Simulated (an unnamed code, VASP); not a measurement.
## Li2O in two plane-wave programs

One calculation is typed for both programs; each brings its own data sets and cutoff. How far apart do they land? The cell comes out of the VASP series on this material, whose earlier steps may have relaxed, scaled or displaced it; both programs get it as it stands.

Method: plane waves, with VASP 6.6.1 beside it; relaxation of cell and atoms at PBEsol and relaxation of cell and atoms at LDA, in the unnamed code.

**1. The structure**

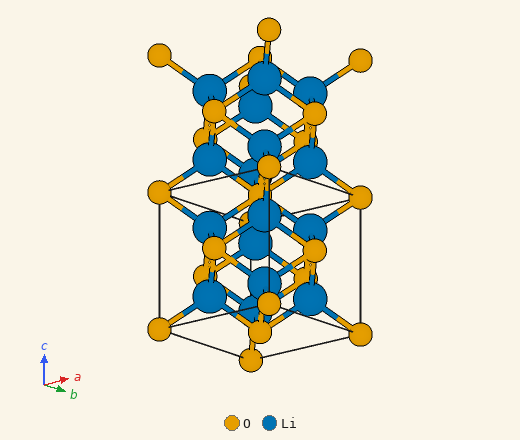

The starting structure, seen from a free direction (oxygen orange, lithium blue). 1×1×2 cells are drawn. This picture shows the conventional cell, with its axes. Some periodic images of atoms are drawn too.

Coordinates:

```
O Li
1.0
     0.00000    2.28838    2.28838
     2.28838    0.00000    2.28838
     2.28838    2.28838    0.00000
O Li
1 2
Direct
  0.00000 0.00000 0.00000
  0.75000 0.75000 0.75000
  0.25000 0.25000 0.25000
```

**2. VASP: relaxation of cell and atoms, PBEsol**

The relaxed volume is the usual yardstick between codes: its relative difference is about their pressure difference at one cell divided by the bulk modulus.

Lines of VASP's logs that name or quote its potential files are left out.

Contents of INCAR:

```
SYSTEM = Li2O
PREC = Accurate
ENCUT = 650
EDIFF = 1E-06
NELM = 100
ISMEAR = 0
SIGMA = 0.03
LREAL = .FALSE.
ALGO = Normal
GGA = PS
NBANDS = 12
LORBIT = 11
LWAVE = .FALSE.
LCHARG = .FALSE.
KPAR = 4
IBRION = 2
NSW = 50
ISIF = 3
EDIFFG = -0.006
```

Contents of POSCAR:

```
Li2O
1.0
    0.0000000000      2.2883781091      2.2883781091
    2.2883781091      0.0000000000      2.2883781091
    2.2883781091      2.2883781091      0.0000000000
O Li
1 2
Direct
    0.0000000000      0.0000000000      0.0000000000
    0.7500000000      0.7500000000      0.7500000000
    0.2500000000      0.2500000000      0.2500000000
```

Contents of KPOINTS:

```
Automatic mesh
0
Gamma
8 8 8
0 0 0
```

Potentials, in the order of the species: O and Li_sv (PBE family, release 64).

Started as:

```bash
> mpirun -np 4 vasp_std
```

Numbers of over 12 decimals in the logs are rounded to 6 here.

Log:

```text
[banner, memory and clock lines left out]
running    4 mpi-ranks, on    1 nodes
 distrk:  each k-point on    1 cores,    4 groups
 distr:  one band on    1 cores,    1 groups

 POSCAR found type information on POSCAR O Li
 POSCAR found :  2 types and       3 ions
|                                                                             |
|               ----> ADVICE to this user running VASP <----                  |
|                                                                             |
|     You enforced a specific xc type in the INCAR file but a different       |
|     [... a line on the potential file left out ...]
|     I HOPE YOU KNOW WHAT YOU ARE DOING!                                     |
|                                                                             |

 LDA part: xc-table for (Slater+PW92), standard interpolation
 POSCAR, INCAR and KPOINTS ok, starting setup
 FFT: planning ... GRIDC
 FFT: planning ... GRID_SOFT
 FFT: planning ... GRID
 WAVECAR not read
 entering main loop
       N       E                     dE             d eps       ncg     rms          rms(c)
DAV:   1     0.503255080651E+02    0.50326E+02   -0.66390E+03   696   0.124E+03
DAV:   2    -0.104000981938E+02   -0.60726E+02   -0.58073E+02   824   0.260E+02
DAV:   3    -0.163328255179E+02   -0.59327E+01   -0.58814E+01  1316   0.593E+01
DAV:   4    -0.163704731605E+02   -0.37648E-01   -0.37643E-01   824   0.651E+00
DAV:   5    -0.163707049103E+02   -0.23175E-03   -0.23175E-03   956   0.421E-01    0.701E+00
DAV:   6    -0.148062716596E+02    0.15644E+01   -0.76718E+00   716   0.155E+01    0.277E+00
DAV:   7    -0.147653364281E+02    0.40935E-01   -0.18472E-01   808   0.325E+00    0.146E+00
DAV:   8    -0.147542320198E+02    0.11104E-01   -0.64253E-02   720   0.263E+00    0.370E-01
DAV:   9    -0.147528629193E+02    0.13691E-02   -0.61852E-03   884   0.684E-01    0.108E-01
DAV:  10    -0.147531406951E+02   -0.27778E-03   -0.58817E-04   744   0.213E-01    0.486E-02
DAV:  11    -0.147531186373E+02    0.22058E-04   -0.43968E-05   832   0.791E-02    0.109E-02
DAV:  12    -0.147531187288E+02   -0.91559E-07   -0.46287E-06   928   0.247E-02
   1 F= -.14753119E+02 E0= -.14753119E+02  d E =-.147531E+02
 curvature:   0.00 expect dE= 0.000E+00 dE for cont linesearch  0.000E+00
 trial: gam= 0.00000 g(F)=  0.123E-48 g(S)=  0.112E-05 ort = 0.000E+00 (trialstep = 0.100E+01)
 search vector abs. value=  0.112E-05
 reached required accuracy - stopping structural energy minimisation
```

Hardware: 4 MPI ranks of Intel Xeon Platinum 8259CL at 2.50GHz (Skylake/Cascade Lake), shared host.

From OUTCAR (step 2):

```text
ion  position               nearest neighbor table
   1  0.000  0.000  0.000-   2 1.98   2 1.98   2 1.98   2 1.98   3 1.98   3 1.98   3 1.98   3 1.98

  LATTYP: Found a face centered cubic cell.
 ALAT       =     4.5767562182

 Subroutine GETGRP returns: Found 48 space group operations
 (whereof 48 operations were pure point group operations)

The static configuration has the point symmetry O_h .

 Found     29 irreducible k-points:

   k-points           NKPTS =     29   k-points in BZ     NKDIM =     29   number of bands    NBANDS=     12

   dimension x,y,z NGX =    28 NGY =   28 NGZ =   28
   dimension x,y,z NGXF=    56 NGYF=   56 NGZF=   56

   ENCUT  =  650.0 eV  47.77 Ry    6.91 a.u.   6.73  6.73  6.73*2*pi/ulx,y,z

   NELECT =      12.0000    total number of electrons

 k-points in reciprocal lattice and weights: Automatic mesh
   0.00000000  0.00000000  0.00000000       0.002
   0.12500000  0.00000000  0.00000000       0.016
   0.25000000  0.00000000  0.00000000       0.016
   0.37500000  0.00000000  0.00000000       0.016
   0.50000000  0.00000000  0.00000000       0.008
   0.12500000  0.12500000  0.00000000       0.012
   0.25000000  0.12500000  0.00000000       0.047
   0.37500000  0.12500000  0.00000000       0.047
   0.50000000  0.12500000  0.00000000       0.047
[...]
-0.37500000  0.50000000  0.12500000       0.023
  -0.25000000  0.50000000  0.25000000       0.012

 average (electrostatic) potential at core
       1 -70.8509       2 -59.9374       3 -59.9374

 E-fermi :   1.5691

 k-point     1 :       0.0000    0.0000    0.0000
  band No.  band energies     occupation
    ...
      2     -40.4674      2.00000
      3     -14.0259      2.00000
      4       1.3734      2.00000
      5       1.3734      2.00000
      6       1.3734      2.00000
      7       6.7414      0.00000
      8      13.3292      0.00000
      9      13.3292      0.00000
     10      13.3293      0.00000
     11      20.4915      0.00000
    ...

 k-point     2 :       0.1250    0.0000    0.0000
  band No.  band energies     occupation
    ...
      2     -40.4801      2.00000
      3     -13.9954      2.00000
      4       0.8425      2.00000
      5       1.2975      2.00000
      6       1.2975      2.00000
      7       7.1583      0.00000
      8      13.3710      0.00000
      9      13.5511      0.00000
     10      13.5512      0.00000
     11      19.1244      0.00000
    ...

 k-point     3 :       0.2500    0.0000    0.0000
  band No.  band energies     occupation
    ...
      2     -40.5160      2.00000
      3     -13.9177      2.00000
      4      -0.2388      2.00000
      5       1.1262      2.00000
      6       1.1262      2.00000
      7       8.1564      0.00000
      8      13.1956      0.00000
      9      13.8128      0.00000
     10      13.8129      0.00000
     11      18.2719      0.00000
    ...

  Total        0.0048201      0.0048201      0.0048201      0.0000000     -0.0000000      0.0000000
  in kB        0.3222207      0.3222207      0.3222207      0.0000000     -0.0000000      0.0000000
  external PRESSURE =       0.3222207 kB  Pullay stress =       0.0000000 kB

  energy-cutoff  :      650.00
  volume of cell :       23.97
      direct lattice vectors                 reciprocal lattice vectors
     0.000000000  2.288378109  2.288378109    -0.218495361  0.218495361  0.218495361
     2.288378109  0.000000000  2.288378109     0.218495361 -0.218495361  0.218495361
     2.288378109  2.288378109  0.000000000     0.218495361  0.218495361 -0.218495361

 POSITION                                       TOTAL-FORCE (eV/Angst)
 -----------------------------------------------------------------------------------
      0.00000      0.00000      0.00000        -0.000000     -0.000000     -0.000000
      3.43257      3.43257      3.43257         0.000000     -0.000000      0.000000
      1.14419      1.14419      1.14419         0.000000      0.000000      0.000000
 -----------------------------------------------------------------------------------
    total drift:                                0.000000      0.000000      0.000000

  FREE ENERGIE OF THE ION-ELECTRON SYSTEM (eV)
  ---------------------------------------------------
  free  energy   TOTEN  =       -14.7531187288 eV

  energy  without entropy=      -14.7531187288  energy(sigma->0) =      -14.75311873

 reached required accuracy - stopping structural energy minimisation

 total charge
# of ion       s       p       d       tot
------------------------------------------
    1        1.526   3.496   0.000   5.022
    2        2.038   0.100   0.000   2.138
    3        2.038   0.100   0.000   2.138
--------------------------------------------------
tot          5.602   3.695   0.000   9.297

[... 3 further parts left out ...]
```

CONTCAR:

```
Li2O
   1.00000000000000
     0.0000000000000000    2.2883781090999999    2.2883781090999999
     2.2883781090999999    0.0000000000000000    2.2883781090999999
     2.2883781090999999    2.2883781090999999    0.0000000000000000
  O               Li
     1     2
Direct
     0.0000000000000000    0.0000000000000000    0.0000000000000000
     0.7500000000000000    0.7500000000000000    0.7500000000000000
     0.2500000000000000    0.2500000000000000    0.2500000000000000
```

**3. The unnamed code: relaxation of cell and atoms, PBEsol**

The unnamed code runs on its default PAW (the set named soft_2) files.

The same cell, functional, mesh and smearing now go to the unnamed code, which takes its cutoff from its data sets.

Contents of input.yaml:

```yaml
crystal:
  lattice:
    - [0.0, 2.2883781091, 2.2883781091]
    - [2.2883781091, 0.0, 2.2883781091]
    - [2.2883781091, 2.2883781091, 0.0]
  atoms:
    - { symbol: O, position: [0.0, 0.0, 0.0] }
    - { symbol: Li, position: [0.75, 0.75, 0.75] }
    - { symbol: Li, position: [0.25, 0.25, 0.25] }
hamiltonian:
  xc: pbesol
  pseudopotentials: { kind: paw }
kpoints:
  mp_grid: { grid: [8, 8, 8] }
scf:
  occupations: { method: gaussian, width: 0.03 }
relax:
  f_tol: 0.01
  max_steps: 60
  cell: { stress_tol: 0.05 }
output:
  forces: true
  stress: true
```

Started as:

```bash
> dft run input.yaml --threads 4 --pin off --max-ram 9216MiB --backend cpu --events-out ev --progress --plain --runs-dir out
```

Log:

```text
Engine: dft, aarch64-unknown-linux-gnu
Pseudopotentials: kind: paw
Pseudopotential: O, paw, valence charge 6, recommended cutoff 420 eV (normal), O.paw
Pseudopotential: Li, paw, valence charge 3, recommended cutoff 420 eV (normal), Li.paw
Functional definition: PBEsol
  exchange = pbesol_x
  correlation = pbesol_c
Crystal: 3 atoms, lattice volume = 23.967 Å³
Basis set: ecut = 420 eV, 459 PW (Γ), exchange–correlation on 48×48×48 points (8 copies of the dense FFT grid, shifted against one another)
Bands: 10, of which v1, the nominal top of the filled ones, is band 6 counted from 1 (5 counted from 0)
Symmetry: 48 space group operations
Space group: Fm-3m (ITA 225), of the structure as read, at distance tolerance 2.9e-5 Å
k-points: 29 of 512
Non-local potential: O, projectors of the file, l = 0: 2, l = 1: 2, l = 2: 1
Non-local potential: Li, projectors of the file, l = 0: 3, l = 1: 2, l = 2: 1
PAW form: soft (Blöchl's): semilocal exchange-correlation on the pseudo side does not see the compensation charge
PAW frozen core: O, regenerated for the run's functional, and the local potential with it (the file was generated under x = pbe(κ = 0.804, μ = 0.219515), c = pbe(β = 0.066725))
PAW one-centre angular grid: O, 110 points (default); XC on 64 Gauss nodes
PAW one-centre angular grid: Li, 110 points (default); XC on 64 Gauss nodes
Initial density: superposition of atomic densities (neutral atoms: chi_scale 0, normalization atom), corrected by the library's trained network
Initial wavefunctions: pseudopotential atomic-orbital guess
Functional: x = pbesol(κ = 0.804, μ = 0.123457), c = pbesol(β = 0.046)
SCF iter   1: F=—  HF=-969.891738 eV  |F-HF|=—  |Δ(HF+E_count)|=         —  Δρ=1.31e-2  dr2=3.50e-2  ethr=1.77e-3  ⟨swp⟩=5.3  Hψ=1630  notcnv=0
preconditioner: auto → none  [insulator: Δε(μ)=4.696 eV  Ē_g=15.926 eV  σ=0.030 eV  W_gap=1.00  n_scr=8 (ndim 8)  ℏωp=21.5 eV  f_vac=0.000  D(μ)=0.00/eV (n_scr^D=0)  ε∞_Penn≈2.8]
SCF iter   2: F=—  HF=-969.881814 eV  |F-HF|=—  |Δ(HF+E_count)|=   9.92e-3  Δρ=4.21e-3  dr2=4.30e-3  ethr=2.92e-4  ⟨swp⟩=2.0  Hψ=614  notcnv=0
SCF iter   3: F=—  HF=-969.880664 eV  |F-HF|=—  |Δ(HF+E_count)|=   1.15e-3  Δρ=6.12e-4  dr2=3.07e-5  ethr=3.58e-5  ⟨swp⟩=2.4  Hψ=473  notcnv=0
SCF iter   4: F=—  HF=-969.880656 eV  |F-HF|=—  |Δ(HF+E_count)|=   7.49e-6  Δρ=1.81e-4  dr2=6.15e-6  ethr=2.56e-7  ⟨swp⟩=2.2  Hψ=396  notcnv=0
iter 5 did not close the SCF: its close was put off for the readings that it lacked (scf_convergence_deferred on its scf_iter line)
SCF iter   5: F=-969.880655 eV  HF=-969.880655 eV  |F-HF|=1.07e-9  |Δ(HF+E_count)|=   1.57e-6  Δρ=5.81e-6  dr2=6.84e-9  ethr=5.13e-8  ⟨swp⟩=2.2  Hψ=386  notcnv=0
SCF iter   6: F=-969.880655 eV  HF=-969.880655 eV  |F-HF|=5.02e-11  |Δ(HF+E_count)|=   1.83e-9  Δρ=1.00e-6  dr2=1.59e-10  ethr=5.70e-11  ⟨swp⟩=1.7  Hψ=855  notcnv=0
SCF 1 converged in 6 iterations: F = -969.880655 eV  dr2 = 1.59e-10
  greatest PAW one-centre occupation: 1.000 electrons in one spin orbital (limit 2), on the Li atom at site 2 (counted from 0), in its partial waves of l = 0
relax step   1: F+E_penalty+E_count = -969.88065484 eV  Δ(F+E_penalty+E_count) = +0.000e0 eV  max|allowed force component| = 2.467e-17 eV/Å  Δτ_max = 0.0000 Å  P = +0.166 GPa  Ω = 23.967 Å³  (6 SCF iters, dr2 threshold 1.00e-7 eV, accepted)
[...]
relax step   2: F+E_penalty+E_count = -969.88061760 eV  Δ(F+E_penalty+E_count) = +3.724e-5 eV  max|allowed force component| = 1.018e-16 eV/Å  Δτ_max = 0.0000 Å  P = +0.112 GPa  Ω = 23.981 Å³  energy of the carried Pulay correction = -4.973e-5 eV  (6 SCF iters, dr2 threshold 6.85e-8 eV, accepted)
[...]
relax step   3: F+E_penalty+E_count = -969.88052437 eV  Δ(F+E_penalty+E_count) = +9.323e-5 eV  max|allowed force component| = 4.626e-17 eV/Å  Δτ_max = 0.0000 Å  P = +0.000 GPa  Ω = 24.012 Å³  energy of the carried Pulay correction = -1.535e-4 eV  (6 SCF iters, dr2 threshold 3.13e-8 eV, accepted)
[...]
relax step   4: F+E_penalty+E_count = -969.88078604 eV  Δ(F+E_penalty+E_count) = -2.617e-4 eV  max|allowed force component| = 3.392e-17 eV/Å  Δτ_max = 0.0000 Å  P = +0.011 GPa  Ω = 24.012 Å³  stress off target by 1.15e-2 GPa  SCF on the basis re-selected at this cell (its energy is not comparable with the rows above)  (8 SCF iters)
basis re-selected at this cell: Δ(F+E_penalty+E_count) = -2.617e-4 eV, ΔP = +0.011 GPa vs the last step (what re-selecting the basis moved, of the pressure what is left beyond the Pulay correction that the steps carried, after the strain that the cell walked since its last selection, with what the two solves' SCF thresholds leave and, on support functions, any second-order correction that the steps lacked; it is no m [...]
SCF converged after 8 iterations
Free energy (F): -969.880786 eV
Harris-Foulkes:  -969.880786 eV  (|F-HF|=2.27e-13)
Internal energy: -969.880786 eV  (E = F + TS)
E sigma→0 (E₀):  -969.880786 eV
Fermi energy:    5.432364 eV
--- Per-component energies (eV) ---
  E_band       = -170.152920
  E_kinetic    = 222.377742
  E_local      = -560.029742  (includes V_loc(G=0)·N_el)
  E_nonlocal   = -17.577735
  E_hartree    = 184.058704
  E_xc         = -96.251291
  E_vxc        = -123.941161  (∫ρ·V_xc dr)
  E_paw        = -191.645221  (= ΣΔE_a)
  E_vpaw       = -59.102006  (= ΣTr[D̂ρ^β])
  E_aug_tail   = 0.002575  (compensation charges beyond the density's cutoff)
  E_ewald      = -510.851106
  E_core_change = 0.035288  (= ΣΔE_core)
  E_smearing   = -0.000000  (= −TS)
  E_closure    = -0.000000  (closes the sum)
  Σ components = -969.880786   (vs F -969.880786, Δ=0.00e0)
--- Forces (eV/Å), atoms counted from 1 ---
  atom   1  O     -0.00000000     0.00000000    -0.00000000
  atom   2  Li     0.00000000    -0.00000000     0.00000000
  atom   3  Li     0.00000000     0.00000000     0.00000000
  max |Σ_I F_I| component: 5.55e-17 eV/Å
--- Stress (GPa, compression-positive) ---
        0.011491      -0.000000      -0.000000
       -0.000000       0.011491      -0.000000
       -0.000000      -0.000000       0.011491
  P = ⅓ Tr σ = 0.0115 GPa (0.115 kbar)
--- Relaxed structure (3 steps of the walk, 3 accepted, 1 SCFs on fresh bases) ---
  F+E_penalty+E_count = -969.88078604 eV   max|allowed force component| = 3.392e-17 eV/Å   (the final SCF, on the basis selected at the relaxed cell)
  cell:  # Å, volume = 24.0116 Å³
    - [0, 2.289796, 2.289796]
    - [2.289796, 0, 2.289796]
    - [2.289796, 2.289796, 0]
  atoms:
    - { symbol: O, position: [0, 0, 0] }
    - { symbol: Li, position: [0.75, 0.75, 0.75] }
    - { symbol: Li, position: [0.25, 0.25, 0.25] }
```

Run time: 1 s. Hardware: 4 threads of Arm Neoverse V1, shared host; peak memory 0.3 GiB.

**4. Differences**

Known differences besides the PAW data sets themselves: both relaxations stop at a tolerance, which leaves soft axes loose, and VASP keeps its plane-wave basis; the cutoff is 420 eV in the unnamed code and 650 eV in VASP; the unnamed code makes its cores anew for this functional, VASP keeps those of its PBE data sets; VASP leaves aspherical gradient terms in its spheres out (LASPH is not set), the unnamed code keeps them; the unnamed code adds a Pulay correction to the stress that steers its cell, VASP none. Total energies have different zeros and are not compared.

Compared:

| quantity | unnamed code | VASP | difference |
| --- | --- | --- | --- |
| volume (Å³) | 24.01 | 23.97 | +0.19 % |
| edge a after relaxation, in the typed setting (Å) | 3.238 | 3.236 | +0.06 % |

The walks stopped with 0.01 GPa left in the unnamed code and 0.03 GPa in VASP; each walk ends within a tolerance, so the volume difference is uncertain by about these residues over the bulk modulus, most in soft cells.

(Continued in part 2 of 2.)

[Lines on the potential files, build, host, timing and source positions are cut from VASP's logs without a mark.]

[Logs are printed without paths, hosts, clocks, repeated set-up lines and the standing remarks that a program may print on its own settings, such as how far it seeks lower states.]

[Hosts, paths, dates, database ids (printed as entryN), source tags and the programs' standing remarks are cut or masked in the printed files.]
